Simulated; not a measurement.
# Band structure of InP by LDA and r²SCAN

InP in the hexagonal space group P6₃mc; a = 4.111 Å and c = 6.755 Å. The same cell and path were run with LDA and r²SCAN. Each set has its zero at its own valence-band top.

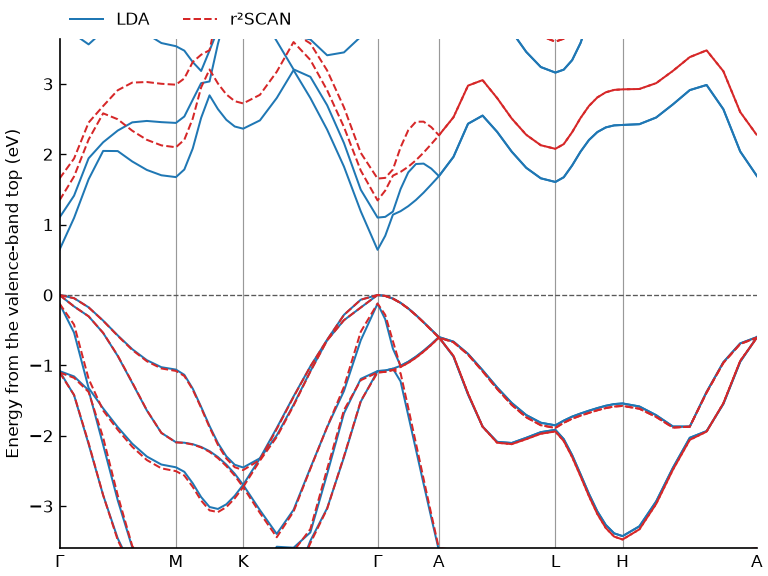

| functional | gap on the path (eV) | smallest vertical gap (eV) | valence top | conduction bottom |
| --- | --- | --- | --- | --- |
| LDA | 0.64 | 0.64 | Γ | Γ |
| r²SCAN | 1.34 | 1.34 | Γ | Γ |

r²SCAN gives the widest gap on this path, 1.34 eV, and LDA the narrowest, 0.64 eV: 0.70 eV apart. Both band edges stay at the same points. Spin–orbit coupling is left out; with In in the crystal it would split and shift some of these bands, gaps included.

Unless a measurement is named, the values are calculated.

What the underlying runs cost (InP, 4 atoms, k-mesh 12×12×6), all on 2 threads of AMD EPYC 7B13 (Zen 3), shared host:

| run | level | cutoff | dense mesh | wall time |
| --- | --- | --- | --- | --- |
| cell relaxation | LDA | 420 eV | – | 13 s |
| SCF, dense-mesh levels and bands, from a saved state | LDA | 420 eV | 18×18×10 | 24 s |
| SCF | r2SCAN | 500 eV | – | 16 s |
| SCF, dense-mesh levels and bands, from a saved state | r2SCAN | 500 eV | 18×18×8 | 45 s |
